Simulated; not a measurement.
## LiAg: single-point calculation

- system: LiAg (4 atoms in the cell)
- method: DFT PBE, scalar-relativistic, plane waves, PAW, no spin polarisation

The structure derives from a Materials Project entry. Figures and captions count atoms from 1; the log counts them from 0 in places.

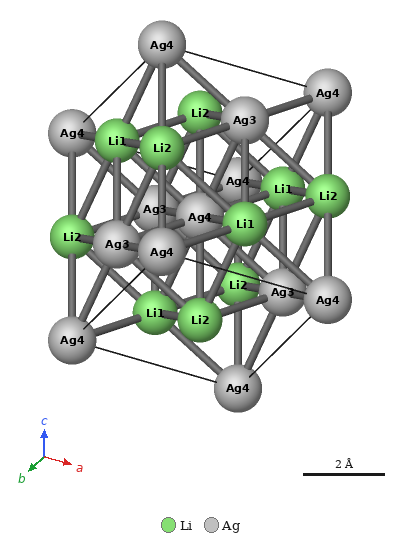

*The structure (ball-and-stick view of the cell 2 times as large as that of the calculation, set on its symmetry axes, seen at an oblique angle; atoms are numbered from 1 in the order of the input).*

### Input file
```yaml
crystal:
  lattice:
    - [-2.3281368, 2.3281368, 3.02660183]
    - [2.3281368, -2.3281368, 3.02660183]
    - [2.3281368, 2.3281368, -3.02660183]
  atoms:
    - { symbol: Li, position: [0.25, 0.75, 0.5] }
    - { symbol: Li, position: [0.5, 0.5, 0.0] }
    - { symbol: Ag, position: [0.75, 0.25, 0.5] }
    - { symbol: Ag, position: [0.0, 0.0, 0.0] }
basis:
  ecutwfc: 420
kpoints:
  mp_grid: { grid: [6, 6, 6] }
hamiltonian:
  xc: pbe
scf:
  occupations: { method: gaussian, width: 0.1 }
output:
  forces: true
  stress: true
  eigenvalues: true
```

Run as:
```bash
dft run input.yaml --threads 2 --pin off --max-ram 5120MiB --backend cpu --events-out ev --progress --plain --runs-dir out
```

### The program's output
```
Engine: dft, aarch64-unknown-linux-gnu
Pseudopotentials: kind: paw
Pseudopotential: Li, paw, valence charge 3, recommended cutoff 420 eV (normal), Li.paw
Pseudopotential: Ag, paw, valence charge 19, recommended cutoff 420 eV (normal), Ag.paw
Functional definition: PBE
  parameter kappa = 0.804
  parameter beta = 0.06672455060314922
  exchange = pbe_x(kappa = kappa, mu = beta*pi^2/3)
  correlation = pbe_c(beta = beta)
Crystal: 4 atoms, lattice volume = 65.619 Å³
Basis set: ecut = 420 eV, 1291 PW (Γ), exchange–correlation on 60×60×60 points (8 copies of the dense FFT grid, shifted against one another)
Bands: 27, of which v1, the nominal top of the filled ones, is band 22 counted from 1 (21 counted from 0)
Symmetry: 16 space group operations
Space group: I41/amd (ITA 141), of the structure as read, at distance tolerance 4.0e-5 Å
k-points: 30 of 216
Non-local potential: Li, projectors of the file, l = 0: 3, l = 1: 2, l = 2: 1
Non-local potential: Ag, projectors of the file, l = 0: 3, l = 1: 2, l = 2: 2, l = 3: 1
PAW form: soft (Blöchl's): semilocal exchange-correlation on the pseudo side does not see the compensation charge
PAW one-centre angular grid: Li, 110 points (default); XC on 64 Gauss nodes
PAW one-centre angular grid: Ag, 590 points (default); XC on 64 Gauss nodes
Initial density: superposition of atomic densities (neutral atoms: chi_scale 0, normalization atom), corrected by the library's trained network
Initial wavefunctions: pseudopotential atomic-orbital guess
Functional: x = pbe(κ = 0.804, μ = 0.2195149727645171), c = pbe(β = 0.06672455060314922)
SCF iter   1: F=—  HF=-15591.255530 eV  |F-HF|=—  |Δ(HF+E_count)|=         —  Δρ=1.55e-3  dr2=2.38e-3  ethr=1.77e-3  ⟨swp⟩=4.7  Hψ=2904  notcnv=0
preconditioner: auto → Kerker (q_TF=auto, 2.552 Å⁻¹)  [metal: Δε(μ)=0.056 eV  Ē_g=8.566 eV  σ=0.100 eV  W_gap=0.31  n_scr=14 (ndim 8)  ℏωp=22.5 eV  f_vac=0.000  D(μ)=2.62/eV (n_scr^D=14)]
SCF iter   2: F=—  HF=-15591.255793 eV  |F-HF|=—  |Δ(HF+E_count)|=   2.64e-4  Δρ=6.27e-4  dr2=5.06e-4  ethr=5.41e-6  ⟨swp⟩=2.0  Hψ=1390  notcnv=0
SCF iter   3: F=—  HF=-15591.255697 eV  |F-HF|=—  |Δ(HF+E_count)|=   9.60e-5  Δρ=3.22e-4  dr2=1.77e-4  ethr=1.15e-6  ⟨swp⟩=1.1  Hψ=794  notcnv=0
SCF iter   4: F=—  HF=-15591.255639 eV  |F-HF|=—  |Δ(HF+E_count)|=   5.82e-5  Δρ=1.24e-4  dr2=9.71e-6  ethr=4.02e-7  ⟨swp⟩=2.1  Hψ=1034  notcnv=0
SCF iter   5: F=—  HF=-15591.255638 eV  |F-HF|=—  |Δ(HF+E_count)|=   5.90e-7  Δρ=3.05e-5  dr2=3.75e-7  ethr=2.21e-8  ⟨swp⟩=2.0  Hψ=1152  notcnv=0
SCF iter   6: F=-15591.255638 eV  HF=-15591.255638 eV  |F-HF|=2.84e-10  |Δ(HF+E_count)|=   6.13e-8  Δρ=4.16e-6  dr2=1.08e-8  ethr=2.27e-10  ⟨swp⟩=6.2  Hψ=3217  notcnv=0
SCF 1 converged in 6 iterations: F = -15591.255638 eV  dr2 = 1.08e-8
  greatest PAW one-centre occupation: 1.000 electrons in one spin orbital (limit 2), on the Ag atom at site 3 (counted from 0), in its partial waves of l = 0
```

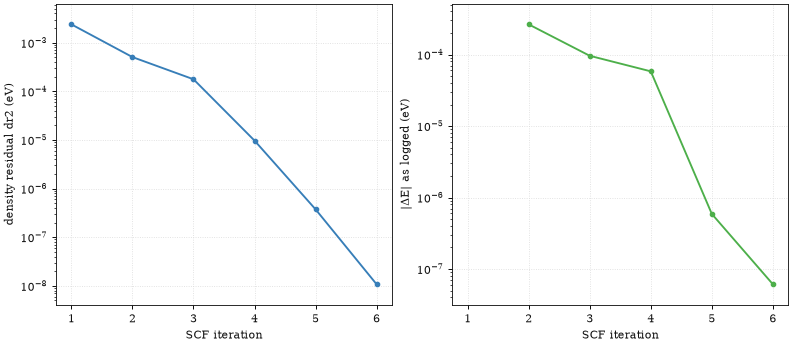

*Convergence of the self-consistent field: density residual dr2 and size of the energy change against the SCF iteration.*

The residual falls at every step.

```
SCF converged after 6 iterations
Free energy (F): -15591.255638 eV
Harris-Foulkes:  -15591.255638 eV  (|F-HF|=2.84e-10)
Internal energy: -15591.242476 eV  (E = F + TS)
E sigma→0 (E₀):  -15591.249057 eV
Entropy (-TS):   -0.013163 eV (-3.291 meV/atom)
Fermi energy:    9.951955 eV
--- Per-component energies (eV) ---
  E_band       = -883.997358
  E_kinetic    = 1099.244268
  E_local      = -6420.151110  (includes V_loc(G=0)·N_el)
  E_nonlocal   = 91.507585
  E_hartree    = 2845.352324
  E_xc         = -391.763487
  E_vxc        = -498.157501  (∫ρ·V_xc dr)
  E_paw        = -7844.951413  (= ΣΔE_a)
  E_vpaw       = -847.139038  (= ΣTr[D̂ρ^β])
  E_aug_tail   = 0.000609  (compensation charges beyond the density's cutoff)
  E_ewald      = -4970.481252
  E_smearing   = -0.013163  (= −TS)
  E_closure    = 0.000000  (closes the sum)
  Σ components = -15591.255638   (vs F -15591.255638, Δ=0.00e0)
--- Forces (eV/Å), atoms counted from 1 ---
  atom   1  Li     0.00000000    -0.00000000     0.00000000
  atom   2  Li     0.00000000     0.00000000     0.00000000
  atom   3  Ag     0.00000000    -0.00000000     0.00000000
  atom   4  Ag    -0.00000000     0.00000000     0.00000000
  max |Σ_I F_I| component: 1.73e-18 eV/Å
--- Stress (GPa, compression-positive) ---
        1.454749      -0.000000       0.000000
       -0.000000       1.454749       0.000000
        0.000000       0.000000       1.744646
  P = ⅓ Tr σ = 1.5514 GPa (15.514 kbar)
--- Band table (eV; the first three rows and the last of 30) ---
  k-point 0: bands = ["-82.1886", "-82.1684", "-45.6829", "-45.6829", "-45.6829", "-45.6205", "-45.6046", "-45.6046", "-36.2607", "-36.2255", "3.7861", "4.6737", "4.6944", "4.7915", "4.7915", "4.8030", "5.6598", "5.6598", "5.8334", "6.3024", "6.4305", "14.6623", "14.9348", "14.9715", "14.9715", "15.4008", "15.4008"]
  k-point 1: bands = ["-82.1873", "-82.1698", "-45.6866", "-45.6860", "-45.6777", "-45.6158", "-45.6099", "-45.6026", "-36.2583", "-36.2278", "4.1148", "4.4771", "4.6923", "4.7940", "4.8566", "5.1088", "5.4181", "5.7914", "5.9174", "6.2380", "6.4757", "12.6952", "12.7237", "13.5556", "14.9149", "15.2242", "16.1505"]
  k-point 2: bands = ["-82.1836", "-82.1735", "-45.6926", "-45.6918", "-45.6635", "-45.6244", "-45.6069", "-45.5997", "-36.2517", "-36.2342", "4.3959", "4.6841", "4.7572", "4.8620", "5.0665", "5.1417", "5.4140", "5.9626", "6.1464", "6.1984", "6.6977", "10.3449", "10.9322", "10.9370", "14.8319", "14.9825", "17.7986"]
  k-point 29: bands = ["-82.1785", "-82.1785", "-45.6949", "-45.6949", "-45.6520", "-45.6520", "-45.5928", "-45.5928", "-36.2429", "-36.2429", "4.6326", "4.6326", "4.8494", "4.8494", "5.4394", "5.4394", "5.5866", "5.5866", "6.2478", "6.2478", "8.3533", "8.3533", "9.7075", "9.7075", "14.1213", "14.1213", "20.9123"]
```

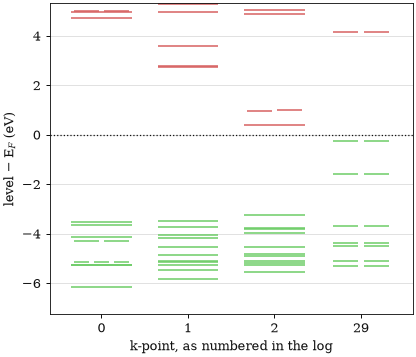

*Kohn–Sham levels near the Fermi level (dotted) at the few k-points that the log prints; levels within 0.02 eV of each other stand side by side.*

The system is metallic on the full mesh.

### Results in brief

| quantity | value |
| --- | --- |
| outcome | converged |
| space group (tolerance 0.01 Å) | I4₁/amd (141) |
| electrons treated | 44 |
| free energy | −15591.2556 eV |
| Fermi energy | 9.952 eV |
| gap on the k-point mesh | none (metallic) |
| pressure | 1.55 GPa |
| largest force (length of the vector) | under 0.001 eV/Å |
| hardware | 2 threads of Arm Neoverse V1, 24 GiB of memory available, shared host |
| wall time | 1.6 s (CPU time 2.9 s) |
| peak memory | 0.34 GiB |
